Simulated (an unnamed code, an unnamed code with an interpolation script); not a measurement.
# From a coarse GW mesh to bands everywhere: K2SnCl6 (Fm-3m)

G0W0 gives levels on a mesh alone; what do the bands of K2SnCl6 (Fm-3m) look like between the points?

Program: the unnamed code. Level of theory: PBEsol, Wannier functions and G0W0, plane waves, PAW. Results are calculated unless marked as measured.

The database entry behind the starting cell is an old determination (1935), so it need not match the best structure at ambient conditions.

**1. Set-up**

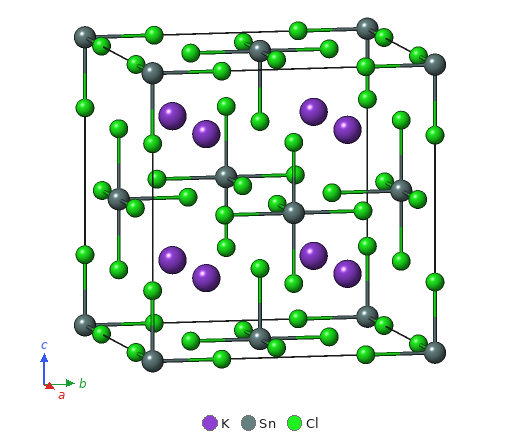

The cell as given, slightly off an axis (potassium purple, tin teal, chlorine green). This picture shows the conventional cell, with its axes. Some periodic images of atoms are drawn too.

The cell and positions come from the Crystallography Open Database and are kept as given unless a step says otherwise.

**2. PBEsol bands**

Levels along a band path, at the cheap level, show where the edges lie and whether the meshes to come will hold them.

This step: DFT, PBEsol, plane waves, PAW; PAW set soft_1.

Contents of input.yaml:

```yaml
crystal:
  lattice:
    - [0.0, 4.9915, 4.9915]
    - [4.9915, 0.0, 4.9915]
    - [4.9915, 4.9915, 0.0]
  atoms:
    - { symbol: K, position: [0.25, 0.25, 0.25] }
    - { symbol: K, position: [0.75, 0.75, 0.75] }
    - { symbol: Sn, position: [0.0, 0.0, 0.0] }
    - { symbol: Cl, position: [0.755, 0.245, 0.245] }
    - { symbol: Cl, position: [0.245, 0.755, 0.245] }
    - { symbol: Cl, position: [0.245, 0.755, 0.755] }
    - { symbol: Cl, position: [0.755, 0.245, 0.755] }
    - { symbol: Cl, position: [0.245, 0.245, 0.755] }
    - { symbol: Cl, position: [0.755, 0.755, 0.245] }
kpoints:
  mp_grid: { grid: [4, 4, 4] }
  band_path:
    path:
      - [[0.0, 0.0, 0.0], [0.5, 0.0, 0.5], [0.625, 0.25, 0.625]]
      - [[0.375, 0.375, 0.75], [0.0, 0.0, 0.0], [0.5, 0.5, 0.5], [0.5, 0.25, 0.75], [0.5, 0.0, 0.5]]
    npoints: 10
hamiltonian:
  xc: pbesol
  pseudopotentials: { kind: paw, paw: { folder: soft_1 }, xc_functional: pbe }
scf:
  occupations: { method: fermi_dirac, width: 0.02 }
  n_extra_bands: 132
output:
  eigenvalues: true
  forces: true
  stress: true
  fatbands: true
  write_density: true
  write_potential: true
  elf: true
  volumetric_format: npy
```

Run with:

```console
$ dft run input.yaml --threads 2 --pin off --max-ram 92160MiB --backend cuda --events-out ev --progress --plain --runs-dir out --devices 1 --max-vram 13GiB
```

Numbers of over 12 decimals in the logs are rounded to 6 here.

Output:

```text
scf.n_extra_bands = 132 over 37 filled bands (N_el = 74.0): the run solves 169 bands
GPUs: using 1 of 1 available (devices: 1).
Engine: dft, x86_64-unknown-linux-gnu
Pseudopotentials: kind: paw
Pseudopotential: K, paw, valence charge 9, recommended cutoff 420 eV (normal), soft_1/K.paw
Pseudopotential: Sn, paw, valence charge 14, recommended cutoff 420 eV (normal), soft_1/Sn.paw
Pseudopotential: Cl, paw, valence charge 7, recommended cutoff 420 eV (normal), soft_1/Cl.paw
Functional definition: PBEsol
  exchange = pbesol_x
  correlation = pbesol_c
device memory: the entry about to start is reckoned to put 4.8 GiB on a device that reports 44.7 GiB free (of which the cap on the GPU budget leaves the run 13.0 GiB)
GPU FFT provider: cuFFT
GPU libraries: cuBLAS 13.8.2, cuFFT 12.4.0, cuSOLVER 12.3.4
Crystal: 9 atoms, lattice volume = 248.727 Å³
Basis set: ecut = 420 eV, 4909 PW (Γ), exchange–correlation on 96×96×96 points (8 copies of the dense FFT grid, shifted against one another)
Bands: 169, of which v1, the nominal top of the filled ones, is band 37 counted from 1 (36 counted from 0)
Symmetry: 48 space group operations
Space group: Fm-3m (ITA 225), of the structure as read, at distance tolerance 6.3e-5 Å
k-points: 8 of 64
Non-local potential: K, projectors of the file, l = 0: 3, l = 1: 2, l = 2: 2
Non-local potential: Sn, projectors of the file, l = 0: 2, l = 1: 2, l = 2: 2, l = 3: 1
Non-local potential: Cl, projectors of the file, l = 0: 2, l = 1: 2, l = 2: 1
PAW form: soft (Blöchl's): semilocal exchange-correlation on the pseudo side does not see the compensation charge
PAW frozen core: K, regenerated for the run's functional, and the local potential with it (the file was generated under x = pbe(κ = 0.804, μ = 0.219515), c = pbe(β = 0.066725))
PAW frozen core: Sn, regenerated for the run's functional, and the local potential with it (the file was generated under x = pbe(κ = 0.804, μ = 0.219515), c = pbe(β = 0.066725))
PAW frozen core: Cl, regenerated for the run's functional, and the local potential with it (the file was generated under x = pbe(κ = 0.804, μ = 0.219515), c = pbe(β = 0.066725))
PAW one-centre angular grid: K, 110 points (default); XC on 64 Gauss nodes
PAW one-centre angular grid: Sn, 590 points (default); XC on 64 Gauss nodes
PAW one-centre angular grid: Cl, 110 points (default); XC on 64 Gauss nodes
Initial density: superposition of atomic densities (chi_scale 0.1, normalization cell, long waves kept (reshape's long-wave potential 0.01 eV rms))
Initial wavefunctions: pseudopotential atomic-orbital guess
GPU buffer pool allocated for 110592 grid points (all kernels)
GPU transforms: local potential and band sums: pruned to the plane-wave sphere, on 48×48×48
Functional: x = pbesol(κ = 0.804, μ = 0.123457), c = pbesol(β = 0.046)
SCF iter   1: F=—  HF=-15363.310201 eV  |F-HF|=—  |Δ(HF+E_count)|=         —  Δρ=4.24e-2  dr2=7.48e0  ethr=3.10e-3  ⟨swp⟩=5.6  Hψ=6783  notcnv=0  defer=681
preconditioner: auto → Resta (q_TF=auto, 2.229 Å⁻¹)  ε∞=1.5  [insulator: Δε(μ)=2.349 eV  Ē_g=26.766 eV  σ=0.020 eV  W_gap=1.00  n_scr=58 (ndim 8)  ℏωp=18.2 eV  f_vac=0.003  D(μ)=0.00/eV (n_scr^D=0)  ε∞_Penn≈1.5]
SCF iter   2: F=—  HF=-15360.440350 eV  |F-HF|=—  |Δ(HF+E_count)|=    2.87e0  Δρ=1.44e-2  dr2=1.03e0  ethr=3.10e-3  ⟨swp⟩=2.0  Hψ=1905  notcnv=0  defer=999
SCF iter   3: F=—  HF=-15359.952268 eV  |F-HF|=—  |Δ(HF+E_count)|=   4.88e-1  Δρ=5.09e-3  dr2=1.09e-1  ethr=1.39e-3  ⟨swp⟩=3.6  Hψ=1320  notcnv=0  defer=1003
SCF iter   4: F=—  HF=-15359.908611 eV  |F-HF|=—  |Δ(HF+E_count)|=   4.37e-2  Δρ=1.37e-3  dr2=5.99e-3  ethr=1.47e-4  ⟨swp⟩=2.9  Hψ=575  notcnv=0  defer=1003
SCF iter   5: F=—  HF=-15359.907332 eV  |F-HF|=—  |Δ(HF+E_count)|=   1.28e-3  Δρ=2.69e-4  dr2=1.31e-4  ethr=8.10e-6  ⟨swp⟩=2.6  Hψ=927  notcnv=0  defer=999
SCF iter   6: F=—  HF=-15359.907422 eV  |F-HF|=—  |Δ(HF+E_count)|=   9.04e-5  Δρ=5.15e-5  dr2=8.45e-6  ethr=1.77e-7  ⟨swp⟩=2.2  Hψ=606  notcnv=0  defer=999
SCF iter   7: F=—  HF=-15359.907615 eV  |F-HF|=—  |Δ(HF+E_count)|=   1.93e-4  Δρ=1.24e-5  dr2=6.89e-7  ethr=1.14e-8  ⟨swp⟩=2.0  Hψ=1298  notcnv=0  defer=999
SCF iter   8: F=-15359.907615 eV  HF=-15359.907615 eV  |F-HF|=3.90e-9  |Δ(HF+E_count)|=   4.97e-8  Δρ=2.58e-6  dr2=2.81e-8  ethr=1.35e-10  ⟨swp⟩=27.8  Hψ=16475  notcnv=0
SCF 1 converged in 8 iterations: F = -15359.907615 eV  dr2 = 2.81e-8
[...]
device memory: the entry about to start is reckoned to put 3.8 GiB on a device that reports 44.6 GiB free (of which the cap on the GPU budget leaves the run 13.0 GiB)
NSCF: frozen V_eff on 62 k-points
SCF converged after 8 iterations
Free energy (F): -15359.907615 eV
Harris-Foulkes:  -15359.907615 eV  (|F-HF|=3.90e-9)
Internal energy: -15359.907615 eV  (E = F + TS)
E sigma→0 (E₀):  -15359.907615 eV
Fermi energy:    3.291854 eV
--- Per-component energies (eV) ---
  E_band       = -511.030046
  E_kinetic    = 1592.188492
  E_local      = -4352.073436  (includes V_loc(G=0)·N_el)
  E_nonlocal   = 364.146992
  E_hartree    = 1697.393325
  E_xc         = -1029.176893
  E_vxc        = -1103.338259  (∫ρ·V_xc dr)
  E_paw        = -9672.850897  (= ΣΔE_a)
  E_vpaw       = -406.742336  (= ΣTr[D̂ρ^β])
  E_aug_tail   = 0.000928  (compensation charges beyond the density's cutoff)
  E_ewald      = -3960.507331
  E_core_change = 0.971203  (= ΣΔE_core)
  E_smearing   = -0.000000  (= −TS)
  E_closure    = -0.000000  (closes the sum)
  Σ components = -15359.907615   (vs F -15359.907615, Δ=0.00e0)
--- Forces (eV/Å), atoms counted from 1 ---
  atom   1  K     -0.00000000     0.00000000     0.00000000
  atom   2  K      0.00000000     0.00000000    -0.00000000
  atom   3  Sn     0.00000000     0.00000000    -0.00000000
  atom   4  Cl    -0.05225021     0.00000000     0.00000000
  atom   5  Cl     0.00000000    -0.05225021     0.00000000
  atom   6  Cl     0.05225021     0.00000000    -0.00000000
  atom   7  Cl    -0.00000000     0.05225021     0.00000000
  atom   8  Cl     0.00000000    -0.00000000    -0.05225021
  atom   9  Cl     0.00000000     0.00000000     0.05225021
  max |Σ_I F_I| component: 4.79e-17 eV/Å
--- Stress (GPa, compression-positive) ---
       -0.230661      -0.000000      -0.000000
       -0.000000      -0.230661      -0.000000
        0.000000      -0.000000      -0.230661
  P = ⅓ Tr σ = -0.2307 GPa (-2.307 kbar)
--- Band table (eV; the first three rows and the last of 8) ---
  k-point 0: bands = [... 33 lower, 1.5831, 2.1119, 2.1119, 2.1119, 4.4304, 7.4338, 8.4542, 8.4542, ... 128 higher]
  k-point 1: bands = [... 33 lower, 1.6087, 1.9485, 1.9485, 1.9956, 4.9123, 7.9811, 8.3613, 8.9955, ... 128 higher]
  k-point 2: bands = [... 33 lower, 1.6243, 1.8057, 1.8367, 1.8367, 5.3783, 8.1746, 8.9617, 9.1562, ... 128 higher]
  k-point 7: bands = [... 33 lower, 1.3664, 1.4852, 1.7814, 1.7814, 5.6690, 9.1639, 9.5385, 9.5385, ... 128 higher]
```

Run time: 17 s. Hardware: 1 × NVIDIA H100 80GB HBM3 (shared by 6 runs) with 2 threads of AMD EPYC 7R13 (Zen 3), shared host; peak memory 1.1 GiB; 29 s of CPU time.

The column dr2 measures how far the density is from self-consistency, as an energy; F and HF (Harris–Foulkes) agree once it is small.

This step gave:

* pressure: -0.2307 GPa
* filled bands: 37
* gap: 2.319 eV
* valence top at: Γ
* conduction bottom at: Γ
* least direct gap: 2.319 eV

The gap is direct, at Γ.

Electronic bands along the path, in eV, zero at the top of the highest nominally filled band:

| point | band 34 | band 35 | band 36 | band 37 | band 38 | band 39 | band 40 | band 41 |
| --- | --- | --- | --- | --- | --- | --- | --- | --- |
| Γ | -0.53 | 0.00 | 0.00 | 0.00 | 2.32 | 5.32 | 6.34 | 6.34 |
| X | -0.66 | -0.66 | -0.65 | -0.02 | 3.54 | 7.18 | 7.18 | 7.25 |
| U | -0.70 | -0.57 | -0.57 | -0.15 | 3.53 | 6.87 | 7.42 | 7.49 |
| jump to K | -0.70 | -0.57 | -0.57 | -0.15 | 3.53 | 6.87 | 7.42 | 7.49 |
| Γ | -0.53 | 0.00 | 0.00 | 0.00 | 2.32 | 5.32 | 6.34 | 6.34 |
| L | -0.49 | -0.31 | -0.28 | -0.28 | 3.27 | 6.06 | 6.85 | 7.04 |
| W | -0.75 | -0.63 | -0.33 | -0.33 | 3.56 | 7.05 | 7.43 | 7.43 |
| X | -0.66 | -0.66 | -0.65 | -0.02 | 3.54 | 7.18 | 7.18 | 7.25 |

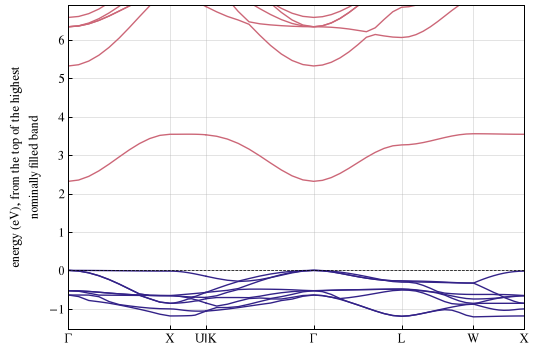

Electronic bands along the path; lines of filled and empty bands in two colours.

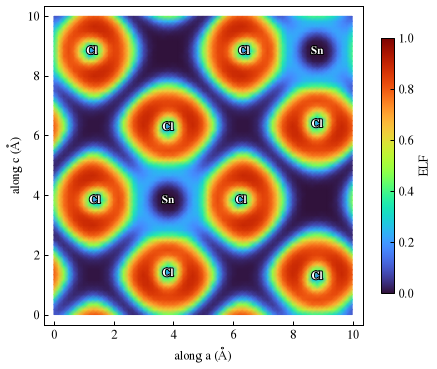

ELF in the ac plane of the conventional cell at fractional y = 0.000, with atoms of Sn and Cl within 0.2 Å of it. It is the smooth field of the valence electrons, not physical close to the nuclei. The map starts off the cell's origin, so that atoms lie inside it.

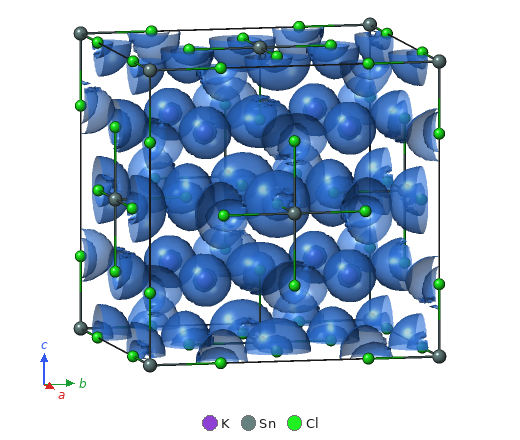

Surface of ELF = 0.81.

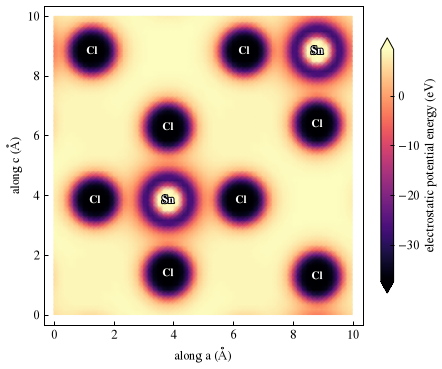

Electrostatic potential energy in the ac plane of the conventional cell at fractional y = 0.000, with atoms of Sn and Cl within 0.2 Å of it. With pseudopotentials it is smooth inside the atoms' cores, unlike the true potential. The map starts off the cell's origin, so that atoms lie inside it.

**3. Wannier functions (Cl:3p K:4s Sn:5p) on 8×8×8**

Localised functions give a small Hamiltonian that interpolates between mesh points at no cost.

This step: maximally localised Wannier functions, PBEsol, plane waves, PAW; PAW set soft_1.

input.yaml, the sections that differ from step 2:

```yaml
kpoints:
  mp_grid: { grid: [4, 4, 4] }
scf:
  occupations: { method: fixed }
  n_extra_bands: 132
output:
  wannier:
    kmesh: [8, 8, 8]
    projections:
      - { species: Cl, l: p, shell: 3 }
      - { species: K, l: s, shell: 4 }
      - { species: Sn, l: p, shell: 5 }
    minimise: true
    write_hr: true
    seedname: w
    conv_tol: 1.0e-06
    max_iter: 20000
    stability_check: false
    disentanglement:
      window: [-0.33, 16.58]
      frozen_window: [-0.33, 8.43]
      conv_tol: 1.0e-08
# crystal, hamiltonian: as in step 2
```

Output:

```text
[...]
GPUs: using 1 of 1 available (devices: 1).
[...]
GPU FFT provider: cuFFT
GPU libraries: cuBLAS 13.8.2, cuFFT 12.4.0, cuSOLVER 12.3.4
Crystal: 9 atoms, lattice volume = 248.727 Å³
Basis set: ecut = 420 eV, 4909 PW (Γ)
Bands: 169, of which v1, the nominal top of the filled ones, is band 37 counted from 1 (36 counted from 0)
Symmetry: 48 space group operations
[...]
k-points: 8 of 64
[...]
GPU buffer pool allocated for 110592 grid points (all kernels)
[...]
SCF iter   1: F=—  HF=-15363.310406 eV  |F-HF|=—  |Δ(HF+E_count)|=         —  Δρ=4.24e-2  dr2=7.49e0  ethr=3.10e-3  ⟨swp⟩=4.2  Hψ=4798  notcnv=0  defer=1018
[...]
SCF iter   8: F=-15359.907676 eV  HF=-15359.907676 eV  |F-HF|=4.20e-9  |Δ(HF+E_count)|=   9.67e-7  Δρ=3.05e-6  dr2=2.71e-8  ethr=1.35e-10  ⟨swp⟩=22.2  Hψ=16859  notcnv=0
SCF 1 converged in 8 iterations: F = -15359.907676 eV  dr2 = 2.71e-8
[...]
NSCF: frozen V_eff on 8 k-points
the band table was solved once the SCF had ended and its energy, with any forces and stress, was formed, with the checks that follow a solve (4874 applications of the Hamiltonian). They found nothing against the state; the energy, forces and stress were not computed again (output.eigenvalues in the input reference)
[...]
the Wannier pass solved 32 of the 512 points of its mesh, and has the states at the others by symmetry: states obtained by the crystal's operations at points that were solved too leave a residual of 4.20e-13 eV (read by the count's bands and the next), within 5.56e-6 eV
SCF converged after 8 iterations
Free energy (F): -15359.907676 eV
[...]
Internal energy: -15359.907676 eV  (E = F + TS)
E sigma→0 (E₀):  -15359.907676 eV
Fermi energy:    2.111920 eV
[...]
--- Band table (eV; the first three rows and the last of 8) ---
  k-point 0: bands = [... 33 lower, 1.5832, 2.1119, 2.1119, 2.1119, 4.4304, 7.4338, 8.4542, 8.4542, ... 128 higher]
  k-point 1: bands = [... 33 lower, 1.6087, 1.9485, 1.9485, 1.9957, 4.9123, 7.9811, 8.3613, 8.9955, ... 128 higher]
  k-point 2: bands = [... 33 lower, 1.6244, 1.8057, 1.8367, 1.8367, 5.3783, 8.1746, 8.9617, 9.1563, ... 128 higher]
  k-point 7: bands = [... 33 lower, 1.3665, 1.4853, 1.7815, 1.7815, 5.6690, 9.1639, 9.5385, 9.5385, ... 128 higher]
Wannier search: line search 1 of at most 20000: gauge-dependent spread (as the search counts it) 99.0876173 Å², largest recent change 2.2e1 Å² against conv_tol 1.0e-6 Å², 0 stops escaped
[...]
WARN: <dir> 596 periodic images of 596 elements of H(R) lie 4.88e-4 to 1.95e-3 Å beyond their element's nearest image, near the 9.77e-4 Å window within which an element is shared among its images; whether they share it moves the interpolated H(k) by 3.7e-3 eV (Frobenius norm, root mean square over the Brillouin zone); at the model's own mesh points H(k) does not change
```

It took 57 s on 1 × NVIDIA H100 80GB HBM3 (shared by 6 runs) with 2 threads; peak memory 2.9 GiB.

Numbers from this step:

| Item | Value |
| --- | --- |
| gauge-invariant spread | 61.95 Å² |
| diagonal spread | 0.01060 Å² |
| off-diagonal spread | 3.483 Å² |
| total spread | 65.44 Å² |
| least projectability | 1.12e-6 |
| localisation steps | 268 |
| disentanglement steps | 3416 |
| r.m.s. interpolation error | 8.73e-4 eV |
| r.m.s. error near the gap | 9.12e-4 eV |

Near the gap the model misses directly solved bands by 0.9 meV r.m.s. and by 19 meV at most in the window tested. This tests the starting bands, not the corrections carried with them.

Wannier functions, by row:

| function | x (Å) | y (Å) | z (Å) | spread (Å²) | nearest atom | distance (Å) |
| --- | --- | --- | --- | --- | --- | --- |
| 1 | 2.326 | 4.989 | 4.981 | 1.876 | Cl4 | 0.12 |
| 2 | 1.581 | 4.987 | 4.987 | 4.065 | Cl4 | 0.865 |
| 3 | 2.326 | 4.982 | 4.989 | 1.876 | Cl4 | 0.12 |
| 4 | 5.006 | 2.323 | 4.985 | 1.887 | Cl5 | 0.124 |
| 5 | 4.998 | 2.323 | 4.977 | 1.887 | Cl5 | 0.124 |
| 6 | 4.994 | 1.574 | 4.989 | 4.075 | Cl5 | 0.872 |
| 7 | 7.66 | 4.977 | 4.985 | 1.887 | Cl6 | 0.124 |
| 8 | 8.409 | 4.989 | 4.989 | 4.075 | Cl6 | 0.872 |
| 9 | 7.66 | 4.985 | 4.977 | 1.887 | Cl6 | 0.124 |
| 10 | 4.994 | 7.657 | 4.981 | 1.876 | Cl7 | 0.12 |
| 11 | 5.001 | 7.657 | 4.989 | 1.876 | Cl7 | 0.12 |
| 12 | 4.996 | 8.402 | 4.987 | 4.065 | Cl7 | 0.865 |
| 13 | 4.994 | 4.989 | 1.574 | 4.075 | Cl8 | 0.872 |
| 14 | 4.998 | 4.977 | 2.323 | 1.887 | Cl8 | 0.124 |
| 15 | 5.006 | 4.985 | 2.323 | 1.887 | Cl8 | 0.124 |
| 16 | 4.996 | 4.987 | 8.402 | 4.065 | Cl9 | 0.865 |
| 17 | 5.002 | 4.989 | 7.657 | 1.876 | Cl9 | 0.12 |
| 18 | 4.994 | 4.981 | 7.657 | 1.876 | Cl9 | 0.12 |
| 19 | 3.485 | 1.506 | 3.227 | 3.647 | K1 | 1.579 |
| 20 | 8.327 | 6.647 | 6.646 | 3.879 | K2 | 1.455 |
| 21 | 1.53 | -1.53 | -1.531 | 3.625 | K1 | 1.672 |
| 22 | 1.764 | 1.506 | 1.506 | 3.648 | K1 | 1.579 |
| 23 | -1.506 | -1.764 | 1.506 | 3.648 | K1 | 1.579 |

Frozen up to 6.32 eV; above it the model need not follow the bands. The electronic bands at the labelled points (eV, zero at the valence-band top):

| point | band 34 | band 35 | band 36 | band 37 | band 38 | band 39 | band 40 | band 41 |
| --- | --- | --- | --- | --- | --- | --- | --- | --- |
| Γ | -0.53 | 0.00 | 0.00 | 0.00 | 2.32 | 5.32 | 6.70 | 6.70 |
| X | -0.66 | -0.66 | -0.65 | -0.02 | 3.54 | 7.33 | 7.34 | 7.68 |
| U | -0.70 | -0.57 | -0.57 | -0.15 | 3.53 | 7.07 | 7.55 | 7.60 |
| jump to K | -0.70 | -0.57 | -0.57 | -0.15 | 3.53 | 7.07 | 7.55 | 7.60 |
| Γ | -0.53 | 0.00 | 0.00 | 0.00 | 2.32 | 5.32 | 6.70 | 6.70 |
| L | -0.49 | -0.31 | -0.28 | -0.28 | 3.27 | 6.06 | 7.06 | 7.65 |
| W | -0.75 | -0.63 | -0.33 | -0.33 | 3.56 | 7.24 | 7.51 | 7.53 |
| X | -0.66 | -0.66 | -0.65 | -0.02 | 3.54 | 7.33 | 7.34 | 7.68 |

The same for Kohn-Sham, solved directly:

(Unchanged from step 2.)

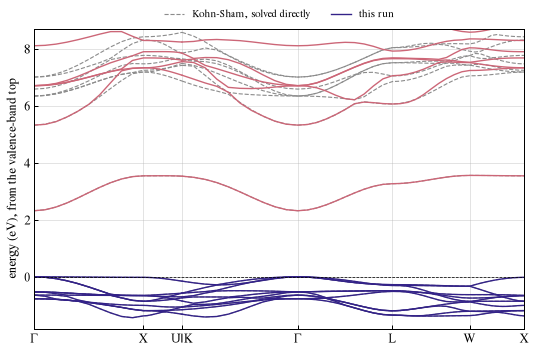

Electronic bands along the path; lines of filled and empty bands in two colours; dashed: Kohn-Sham, solved directly.

(Part 1 of 2 ends here.)

[Paths, hosts, dates, memory and timing lines, banners, echoed tables and standing remarks are left out of the program output.]

[Logs are printed without paths, hosts, clocks, repeated set-up lines and the standing remarks that a program may print on its own settings, such as how far it seeks lower states.]

[Runs of the session that timed out or met a known fault of the program may be left out.]

[Hosts, paths, dates, database ids (printed as entryN), source tags and the programs' standing remarks are cut or masked in the printed files.]
